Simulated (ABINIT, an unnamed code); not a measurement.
In doubt: a PseudoDojo file used here is known to give poor structures and forces, which bears on pressures, cells, forces and phonons.

Two runs on Cu2O (Cuprite).

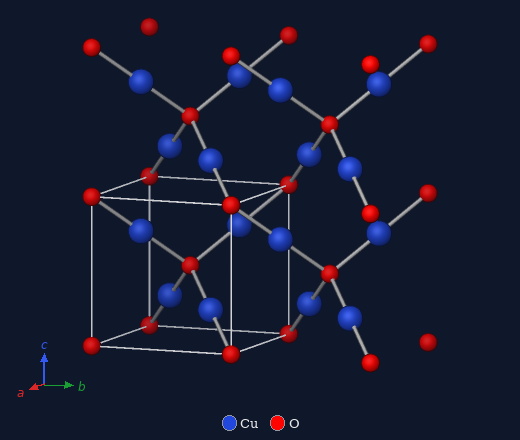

The structure (copper blue, oxygen red). Bonds to atoms that aren't drawn are left out. 1×2×2 cells are drawn. Some periodic images of atoms are drawn too.

The database entry behind the starting cell differs from later determinations by our own check (0.1 to 0.3 % short, probably kX units), so it need not match the best structure at ambient conditions.

The structure is cubic, space group Pn-3m (No. 224). The conventional cell has a = 4.260 Å, b = 4.260 Å, c = 4.260 Å, α = 90.00°, β = 90.00°, γ = 90.00°. Nearest to Cu lie 2 O at 1.84 Å. Nearest to O lie 4 Cu at 1.84 Å. Farther neighbours and most contacts between anions are not listed.

```
Cu O
1.0
     4.26000    0.00000    0.00000
     0.00000    4.26000    0.00000
     0.00000    0.00000    4.26000
Cu O
4 2
Direct
  0.25000 0.25000 0.25000
  0.25000 0.75000 0.75000
  0.75000 0.75000 0.25000
  0.75000 0.25000 0.75000
  0.00000 0.00000 0.00000
  0.50000 0.50000 0.50000
```

The cell and positions come from the Crystallography Open Database and are kept as given unless a step says otherwise.

The first (ABINIT, G0W0 on LDA, norm-conserving files, 4×4×4 mesh, 188 bands, screening to 141.5 eV, Godby-Needs plasmon pole) moved the gap on the mesh from 0.51 eV to 1.38 eV.

Q: What gap does the second give (ABINIT, G0W0 on LDA, norm-conserving files, 4×4×4 mesh, 399 bands, screening to 217.7 eV, Godby-Needs plasmon pole)?

1.38 eV, that is +0.01 eV from the first. More bands and a higher cutoff deepen the correlation part, unequally for the two edges.

In the G0W0 run levels were corrected at 1 k point alone, so a gap called «on the mesh» is the least over those, and an edge elsewhere would be missed.

The 4×4×4 mesh is coarse for this cell, which bears on the long-range parts of exchange and screening.

Wall times in the study that this comes from, which may hold more runs than are used here (ABINIT, LDA, Cu2O, 6 atoms, cutoff 38 Ha), all on 16 MPI ranks of Arm Neoverse N1, shared host:

| run | k-mesh | bands | screening cutoff | frequencies | wall time |
| --- | --- | --- | --- | --- | --- |
| SCF | 6×6×6 | – | – | – | 59 s |
| states at fixed density | 4×4×4 | 437 | – | – | 5.5 min |
| screening | 4×4×4 | 188 | 5.2 Ha | plasmon pole | 5.1 min |
| G0W0 self-energy | 4×4×4 | 188 | 5.2 Ha | plasmon pole | 12 s |
| screening | 4×4×4 | 399 | 8 Ha | plasmon pole | 26 min |
| G0W0 self-energy | 4×4×4 | 399 | 8 Ha | plasmon pole | 70 s |

Each time is that of one step. Some steps read the files of earlier runs, which need not all be listed here.

[Paths, hosts, dates, memory and timing lines, banners, echoed tables and standing remarks are left out of the program output.]

[Logs are printed without paths, hosts, clocks, repeated set-up lines and the standing remarks that a program may print on its own settings, such as how far it seeks lower states.]

[Runs of the session that timed out or met a known fault of the program may be left out.]

[Hosts, paths, dates, database ids (printed as entryN), source tags and the programs' standing remarks are cut or masked in the printed files.]

[G0W0 gaps are taken among the corrected bands and points alone; a level outside them can change the order at an edge.]

[Where the unnamed code stands beside ABINIT at settings called matched, ABINIT's density can come from a denser mesh and the files from another edition; pairs whose starting gaps differed by over 0.03 eV were left out, so agreement reads better than it is.]
